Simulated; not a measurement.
# λ, α²F and ρ(T) of Al (Fm-3m), part 2 of 3

How good a conductor is Al (Fm-3m) when only phonons scatter, and how much computing does the answer need?

DFT PBE, scalar-relativistic, plane waves, PAW.

So far. Step 2 (Relaxing cell and atoms): The largest force is now zero by symmetry and the largest stress component 0.0029 GPa, small enough for phonons. Step 3 (Lattice stability: q 2×2×2, k 8×8×8): Among the solved wavevectors the lowest mode, translations apart, is 141 cm⁻¹, so these are real on this k mesh. The relaxed cell has a = 4.044 Å (conventional setting).

### Step 4. Resistivity: q 2×2×2, k 8×8×8, scattering 12×12×12

A first run on coarse meshes.

input.yaml reads:

```yaml
crystal:
  lattice:
    - [0.0, 2.0221356536, 2.0221356536]
    - [2.0221356536, 0.0, 2.0221356536]
    - [2.0221356536, 2.0221356536, 0.0]
  atoms:
    - { symbol: Al, position: [0.0, 0.0, 0.0] }
kpoints:
  mp_grid: { grid: [8, 8, 8] }
hamiltonian:
  xc: pbe
scf:
  occupations: { method: methfessel_paxton, width: 0.2 }
output:
  eigenvalues: true
phonons:
  method: dfpt
  qmesh: [2, 2, 2]
  temperatures: { t_max: 1000, t_step: 50 }
  qpath:
    path:
      - [[0.0, 0.0, 0.0], [0.5, 0.0, 0.5], [0.625, 0.25, 0.625]]
      - [[0.375, 0.375, 0.75], [0.0, 0.0, 0.0], [0.5, 0.5, 0.5], [0.5, 0.25, 0.75], [0.5, 0.0, 0.5]]
    npoints: 10
  electrical_resistivity:
    mesh: [12, 12, 12]
    temperatures: [20.0, 50.0, 80.0, 100.0, 150.0, 200.0, 273.0, 300.0, 400.0, 500.0, 600.0, 800.0]
  superconductivity: { mesh: [12, 12, 12], eliashberg_equations: false }
  electron_occupations: "off"
```

The run is started by

```console
dft run input.yaml --threads 4 --pin off --max-ram 10240MiB --backend cpu --events-out ev --progress --plain --runs-dir out
```

Numbers of over 12 decimals in the logs are rounded to 6 here.

Output:

```text
[...]
Crystal: 1 atoms, lattice volume = 16.537 Å³
Basis set: ecut = 420 eV, 331 PW (Γ), exchange–correlation on 40×40×40 points (8 copies of the dense FFT grid, shifted against one another)
Bands: 6, of which v1, the nominal top of the filled ones, is band 2 counted from 1 (1 counted from 0)
Symmetry: 48 space group operations
k-points: 29 of 512
[...]
SCF iter   1: F=—  HF=-537.497031 eV  |F-HF|=—  |Δ(HF+E_count)|=         —  Δρ=1.05e-3  dr2=1.61e-4  ethr=1.77e-3  ⟨swp⟩=4.6  Hψ=1424  notcnv=0
[...]
SCF iter   5: F=-537.497040 eV  HF=-537.497040 eV  |F-HF|=1.14e-13  |Δ(HF+E_count)|=  4.63e-11  S|Δr|=    0.00e0  Δρ=7.98e-8  dr2=9.49e-13  ethr=1.00e-12  ⟨swp⟩=5.9  Hψ=642  notcnv=0
SCF 1 converged in 5 iterations: F = -537.497040 eV  dr2 = 9.49e-13
[...]
SCF iter   1: F=—  HF=-537.497031 eV  |F-HF|=—  |Δ(HF+E_count)|=         —  Δρ=1.05e-3  dr2=1.61e-4  ethr=1.77e-3  ⟨swp⟩=4.6  Hψ=1424  notcnv=0
[...]
SCF iter   5: F=-537.497040 eV  HF=-537.497040 eV  |F-HF|=1.14e-13  |Δ(HF+E_count)|=  4.62e-11  S|Δr|=    0.00e0  Δρ=7.99e-8  dr2=9.46e-13  ethr=1.00e-12  ⟨swp⟩=2.1  Hψ=294  notcnv=0
SCF 2 converged in 5 iterations: F = -537.497040 eV  dr2 = 9.46e-13
[...]
SCF converged after 5 iterations
[...]
Free energy (F): -537.497040 eV
[...]
Internal energy: -537.496133 eV  (E = F + TS)
E sigma→0 (E₀):  -537.496813 eV
Entropy (-TS):   -0.000907 eV (-0.907 meV/atom)
Fermi energy:    7.959580 eV
[...]
--- Band table (eV; the first three rows and the last of 29) ---
[...]
ASR residual: 2.606e-5 → 0.000e0 eV/Å²; symmetrization residual: 7.402e-16 eV/Å²
  ASR residual per site (eV/Å²): 2.61e-5
  Γ frequencies (cm⁻¹): 0.00 0.00 0.00
--- Phonons (arbitrary-q DFPT): 3 irreducible q on the 2×2×2 mesh ---
[...]
interpolated dispersion: 62 rows × 3 modes
[...]
--- Electrical resistivity: potentials and phonons of a 2×2×2 supercell ---
  scattering by harmonic phonons alone, with no dipole-dipole term; scattering by other electrons, impurities, surfaces and spin disorder is left out, and so is spin–orbit coupling
  the resistivity is that of a variational response, whose dependence on the energy is improved iteratively
  at the Fermi level of each mesh (of a tensor a third of its trace):
           mesh   spin    states/(eV spin)  plasma energy (eV)         λ      λ_tr    ħω_log (meV)
       12×12×12                     0.1840             12.2434    0.4060    0.3285          24.589
          6×6×6                     0.1814             10.3995    0.3901    0.3303          25.681
          3×3×3                     0.3012             12.2090    0.5737    0.5564          28.087
  resistivity on the deck's mesh, µΩ·cm:
     T (K)       trace/3  mesh converged            xx            yy            zz    lowest order   relaxation time
     20.00     4.1037e-4              no     4.1037e-4     4.1037e-4     4.1037e-4       3.0662e-3         5.5696e-4
     50.00     4.9966e-2              no     4.9966e-2     4.9966e-2     4.9966e-2       8.4153e-2         5.1963e-2
     80.00     2.3900e-1              no     2.3900e-1     2.3900e-1     2.3900e-1       2.9657e-1         2.4604e-1
    100.00     4.1813e-1              no     4.1813e-1     4.1813e-1     4.1813e-1       4.7861e-1         4.4480e-1
    150.00     9.2114e-1              no     9.2114e-1     9.2114e-1     9.2114e-1       9.7521e-1          1.0516e0
    200.00      1.4272e0              no      1.4272e0      1.4272e0      1.4272e0        1.4741e0          1.6861e0
    273.00      2.1387e0              no      2.1387e0      2.1387e0      2.1387e0        2.1819e0          2.5788e0
    300.00      2.3951e0              no      2.3951e0      2.3951e0      2.3951e0        2.4387e0          2.8990e0
    400.00      3.3271e0              no      3.3271e0      3.3271e0      3.3271e0        3.3776e0          4.0575e0
    500.00      4.2474e0              no      4.2474e0      4.2474e0      4.2474e0        4.3098e0          5.1945e0
    600.00      5.1656e0              no      5.1656e0      5.1656e0      5.1656e0        5.2429e0          6.3244e0
    800.00      7.0058e0              no      7.0058e0      7.0058e0      7.0058e0        7.1151e0          8.5810e0
  mean free path at 20 K (of a tensor a third of its trace): 368537 nm by what each carries, 131944 by the Fermi surface alone
  Hall coefficient in a weak field at 20 K (a third of the trace): -8.737e-11 m³/C (as a tensor it moves by 4.4 % between the two finest meshes); by each state's relaxation time: -1.279e-10 m³/C; by a constant relaxation time: -1.801e-11 m³/C
[...]
the resistivity times a path that all electrons share, by the Fermi surface of the deck's mesh alone (a third of the trace): 5.415e-16 Ω·m²
  not converged in the mesh (λ; the resistivity at 20 K by 37.84 %; the resistivity at 50 K by 11.77 %; the resistivity at 80 K by 21.68 %; the resistivity at 100 K by 25.80 %; the resistivity at 150 K by 32.04 %; the resistivity at 200 K by 34.88 %; the resistivity at 273 K by 36.64 %; the resistivity at 300 K by 36.98 %; the resistivity at 400 K by 37.60 %; the resistivity at 500 K by 37.72 %; the resistivity at 60 [...]
  vibrations of 8 cells: unjudged by the run; compare a larger repeat
  the changes of the potential over all sites missed a rigid shift's by 0.00 % (the site terms' by 0.06 %)
  between the force constants' wavevectors the phonons are obtained by Fourier interpolation alone: phonons.electron_occupations is off
--- Superconductivity: potentials and phonons of a 2×2×2 supercell ---
  pairing by harmonic phonons, in the closed forms alone; spin fluctuations are left out, and so is spin–orbit coupling
           mesh         λ    ħω_log (meV)  μ* declared at (meV)
       12×12×12    0.4060          24.589               28.269
          6×6×6    0.3901          25.681               28.640
          3×3×3    0.5737          28.087               30.323
  λ by the species' shares of the modes' patterns: Al 0.4060
  transition temperature on the deck's mesh (K), isotropic and anisotropic, restricted to the Fermi surface (FSR) and over the full bandwidth (FBW), and the last with the density of states resolved in a narrower window:
        μ*   McMillan   Allen–Dynes      iso. FSR      iso. FBW    aniso. FSR    aniso. FBW  narrow window
      0.08      1.996         2.030             -             -             -             -              -
      0.10      1.303         1.324             -             -             -             -              -
      0.12      0.783         0.794             -             -             -             -              -
      0.13      0.583         0.592             -             -             -             -              -
      0.14      0.421         0.427             -             -             -             -              -
      0.16      0.195         0.197             -             -             -             -              -
      0.20      0.020         0.020             -             -             -             -              -
  not judged without the Eliashberg equations: between neighbouring meshes, the two finest first, λ moves by 3.93 % and 47.08 %
  vibrations of 8 cells: unjudged by the run; compare a larger repeat
[...]
```

It took 10 s on 4 threads of Intel Xeon Platinum 8375C at 2.90GHz (Ice Lake), shared host; peak memory 0.47 GiB; 34 s of CPU time.

Numbers from this step:

- resistivity at 300 K: 2.395 μΩ cm
- coupling constant λ: 0.406
- density of states at the Fermi level: 0.184 states/eV a spin and cell
- log mean phonon energy ħω_log: 24.59 meV
- transport coupling constant λ_tr: 0.3285, 0.3285, 0.3285 (xx, yy, zz)
- Drude plasma energy: 12.24, 12.24, 12.24 eV (xx, yy, zz)
- resistivity times mean free path: 5.415, 5.415, 5.415 × 10⁻¹⁶ Ω m² (xx, yy, zz)
- second-moment phonon energy ħω₂: 28.27 meV
- coupling λ by branch: 0.093, 0.118, 0.195 (branches by rank of frequency)

The Eliashberg function α²F has structure finer than the step of the table below, so its rows give means over 5 meV, whole bins alone (the curve runs from 0.169 to 43.2 meV). Peaks (meV: height): α²F 22.2: 0.279, 37.4: 0.612; α²F tr 22.2: 0.268, 37.4: 0.357.

Table of Eliashberg function α²F by phonon energy; means over each step:

```
phonon energy (meV)      α²F   α²F tr
                  5  0.00487  0.00341
                 10   0.0211   0.0200
                 15   0.0578   0.0631
                 20    0.189    0.209
                 25    0.122   0.0965
                 30    0.161    0.103
                 35    0.327    0.189
                 40    0.199    0.123
```

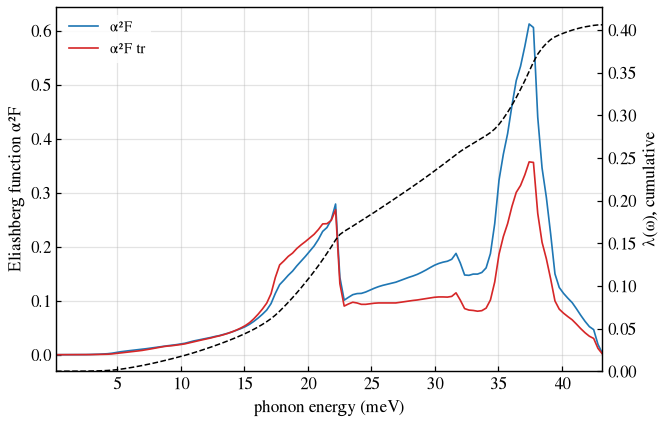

Eliashberg function α²F, plotted against phonon energy. The dashed line is the running λ.

By its own test the run is not converged in the mesh. λ = 0.406 and 2.40 μΩ cm at 300 K. The run's own test puts 37 % between its two finest meshes on the component of the resistivity at 300 K that moves most, so it is not converged.

### Step 5. Electron–phonon run: q 3×3×3, k 9×9×9, scattering 16×16×16

The next rung changes the q mesh, which sets the reach of the force constants and couplings; the k mesh of the density and its response; the scattering mesh, which samples the Fermi surface; the phonon self-energy between the q points, now taken in.

input.yaml, the sections that differ from step 4:

```yaml
kpoints:
  mp_grid: { grid: [9, 9, 9] }
phonons:
  method: dfpt
  qmesh: [3, 3, 3]
  temperatures: { t_max: 1000, t_step: 50 }
  qpath:
    path:
      - [[0.0, 0.0, 0.0], [0.5, 0.0, 0.5], [0.625, 0.25, 0.625]]
      - [[0.375, 0.375, 0.75], [0.0, 0.0, 0.0], [0.5, 0.5, 0.5], [0.5, 0.25, 0.75], [0.5, 0.0, 0.5]]
    npoints: 10
  electrical_resistivity:
    mesh: [16, 16, 16]
    temperatures: [20.0, 50.0, 80.0, 100.0, 150.0, 200.0, 273.0, 300.0, 400.0, 500.0, 600.0, 800.0]
  superconductivity: { mesh: [16, 16, 16] }
# crystal, hamiltonian, scf, output: as in step 4
```

Output:

```text
[...]
Crystal: 1 atoms, lattice volume = 16.537 Å³
Basis set: ecut = 420 eV, 331 PW (Γ), exchange–correlation on 40×40×40 points (8 copies of the dense FFT grid, shifted against one another)
Bands: 6, of which v1, the nominal top of the filled ones, is band 2 counted from 1 (1 counted from 0)
Symmetry: 48 space group operations
k-points: 35 of 729
[...]
gaps at the Fermi level over the full bandwidth under μ* = 0.1, 0.341 K: 0.149 to 0.262 meV
[...]
not converged in the mesh (the transition temperature): between neighbouring meshes, the two finest first, λ moves by 0.09 % and 12.88 % and the anisotropic transition temperature over the full bandwidth at μ* = 0.13 by 9.07 % and 152.16 %; converged means that the two finest part by at most 2.00 % and 5.00 %
  vibrations of 27 cells: unjudged by the run; compare a larger repeat
[...]
[key lines of the parts left out:]
SCF converged after 5 iterations
Free energy (F): -537.472847 eV
Fermi energy:    7.881782 eV
```

Wall time 48 s (4 threads); peak memory 1.7 GiB; 2.9 min of CPU time.

Numbers from this step:

```
zero point energy                                 : 0.03753 eV/cell
highest frequency, solved or plainly interpolated : 317.4 cm⁻¹
Debye temperature (second moment)                 : 392 K
resistivity at 300 K                              : 2.403 μΩ cm
coupling constant λ                               : 0.4131
density of states at the Fermi level              : 0.1908 states/eV a spin and cell
log mean phonon energy ħω_log                     : 24.32 meV
transport coupling constant λ_tr                  : 0.3354, 0.3354, 0.3354 (xx, yy, zz)
Drude plasma energy                               : 12.36, 12.36, 12.36 eV (xx, yy, zz)
resistivity times mean free path                  : 5.24, 5.24, 5.24 × 10⁻¹⁶ Ω m² (xx, yy, zz)
second-moment phonon energy ħω₂                   : 27.61 meV
coupling λ by branch                              : 0.0926, 0.121, 0.199 (branches by rank of frequency)
```

Some states were left unconverged by the eigensolver. By its own test the run is not converged in the mesh. λ = 0.413 and 2.40 μΩ cm at 300 K, against 0.406 and 2.40 in the run with q 2×2×2, k 8×8×8, scattering 12×12×12 (+1.7 % and +0.3 %).

### Step 6. Resistivity: q 4×4×4, k 12×12×12, scattering 20×20×20

The next rung changes the q mesh, which sets the reach of the force constants and couplings; the k mesh of the density and its response; the scattering mesh, which samples the Fermi surface.

input.yaml, the sections that differ from step 5:

```yaml
kpoints:
  mp_grid: { grid: [12, 12, 12] }
phonons:
  method: dfpt
  qmesh: [4, 4, 4]
  temperatures: { t_max: 1000, t_step: 50 }
  qpath:
    path:
      - [[0.0, 0.0, 0.0], [0.5, 0.0, 0.5], [0.625, 0.25, 0.625]]
      - [[0.375, 0.375, 0.75], [0.0, 0.0, 0.0], [0.5, 0.5, 0.5], [0.5, 0.25, 0.75], [0.5, 0.0, 0.5]]
    npoints: 10
  electrical_resistivity:
    mesh: [20, 20, 20]
    temperatures: [20.0, 50.0, 80.0, 100.0, 150.0, 200.0, 273.0, 300.0, 400.0, 500.0, 600.0, 800.0]
  superconductivity: { mesh: [20, 20, 20] }
# crystal, hamiltonian, scf, output: as in step 5
```

Output:

```text
[...]
Crystal: 1 atoms, lattice volume = 16.537 Å³
Basis set: ecut = 420 eV, 331 PW (Γ), exchange–correlation on 40×40×40 points (8 copies of the dense FFT grid, shifted against one another)
Bands: 6, of which v1, the nominal top of the filled ones, is band 2 counted from 1 (1 counted from 0)
Symmetry: 48 space group operations
k-points: 72 of 1728
[...]
none_found: no transition down to 0.1 K
[...]
not converged in the mesh (λ, the transition temperature): between neighbouring meshes, the two finest first, λ moves by 5.45 % and 5.49 % and the anisotropic transition temperature over the full bandwidth at μ* = 0.13 by 44.96 % and 47.97 %; converged means that the two finest part by at most 2.00 % and 5.00 %
  vibrations of 64 cells: unjudged by the run; compare a larger repeat
[...]
[key lines of the parts left out:]
SCF converged after 5 iterations
Free energy (F): -537.509762 eV
Fermi energy:    7.785863 eV
```

Elapsed: 1.7 min, on 4 threads; peak memory 2.2 GiB; 6.4 min of CPU time.

Numbers from this step:

```
zero point energy                                 : 0.03829 eV/cell
highest frequency, solved or plainly interpolated : 341.6 cm⁻¹
Debye temperature (second moment)                 : 399 K
resistivity at 300 K                              : 2.471 μΩ cm
coupling constant λ                               : 0.4343
density of states at the Fermi level              : 0.198 states/eV a spin and cell
log mean phonon energy ħω_log                     : 24.49 meV
transport coupling constant λ_tr                  : 0.3515, 0.3515, 0.3515 (xx, yy, zz)
Drude plasma energy                               : 12.48, 12.48, 12.48 eV (xx, yy, zz)
resistivity times mean free path                  : 5.088, 5.088, 5.088 × 10⁻¹⁶ Ω m² (xx, yy, zz)
second-moment phonon energy ħω₂                   : 27.76 meV
coupling λ by branch                              : 0.0957, 0.126, 0.213 (branches by rank of frequency)
```

Some points of the scattering mesh along the symmetry lines, up to three branches each (those of largest λ), at most 39 rows; the frequencies are those of the scattering step, which can differ from the solved and plainly interpolated ones; single rows converge slowly. Mode couplings:

```
  q1    q2    q3  branch  ħω (meV)     λ_q  half width (meV)
0.05     0  0.05       1      3.67   0.256           0.00214
0.05     0  0.05       2      3.67   0.256           0.00214
0.05     0  0.05       3      6.62    1.22            0.0333
0.15     0  0.15       1     10.72   0.271            0.0193
0.15     0  0.15       2     10.72   0.271            0.0193
0.15     0  0.15       3      19.2   0.326            0.0746
0.25     0  0.25       1     16.79   0.144            0.0253
0.25     0  0.25       2     16.79   0.144            0.0253
0.25     0  0.25       3     28.39   0.197            0.0986
0.35     0  0.35       1     20.54   0.175            0.0459
0.35     0  0.35       2     20.54   0.175            0.0459
0.35     0  0.35       3     34.47   0.216             0.159
0.45     0  0.45       1     23.51   0.109            0.0375
0.45     0  0.45       2     23.51   0.109            0.0375
0.45     0  0.45       3     38.51   0.152              0.14
0.55   0.1  0.55       1     23.77   0.107            0.0374
0.55   0.1  0.55       2     25.51   0.129            0.0524
0.55   0.1  0.55       3     38.54   0.172             0.159
0.35  0.35   0.7       1     22.53  0.0635              0.02
0.35  0.35   0.7       2     33.04   0.151             0.102
0.35  0.35   0.7       3      34.3   0.167             0.122
0.25  0.25   0.5       1     18.99  0.0312           0.00699
0.25  0.25   0.5       2     26.19   0.125            0.0532
0.25  0.25   0.5       3     34.04   0.196             0.141
0.15  0.15   0.3       1     13.39  0.0212           0.00236
0.15  0.15   0.3       2     16.07   0.151            0.0243
0.15  0.15   0.3       3     25.54    0.36             0.146
0.05  0.05   0.1       1      4.22   0.814           0.00903
0.05  0.05   0.1       2      5.16   0.407           0.00673
0.05  0.05   0.1       3      9.69   0.738            0.0431
 0.1   0.1   0.1       1      5.71   0.449           0.00912
 0.1   0.1   0.1       2      5.71   0.449           0.00912
 0.1   0.1   0.1       3     12.02   0.533            0.0479
 0.2   0.2   0.2       1     11.15   0.124            0.0096
 0.2   0.2   0.2       2     11.15   0.124            0.0096
 0.2   0.2   0.2       3     22.82   0.271            0.0876
 0.3   0.3   0.3       1      15.3  0.0473           0.00689
 0.3   0.3   0.3       2      15.3  0.0473           0.00689
 0.3   0.3   0.3       3     31.45   0.171             0.105
```

By its own test the run is not converged in the mesh. λ = 0.434 and 2.47 μΩ cm at 300 K, against 0.413 and 2.40 in the run with q 3×3×3, k 9×9×9, scattering 16×16×16 (+5.1 % and +2.8 %). The run's own test puts 10 % between its two finest meshes on the component of the resistivity at 300 K that moves most, more than that change.

(Part 2 of 3 ends here.)

[Logs are printed without paths, hosts, clocks, repeated set-up lines and the standing remarks that a program may print on its own settings, such as how far it seeks lower states.]

[Hosts, paths, dates, database ids (printed as entryN), source tags and the programs' standing remarks are cut or masked in the printed files.]
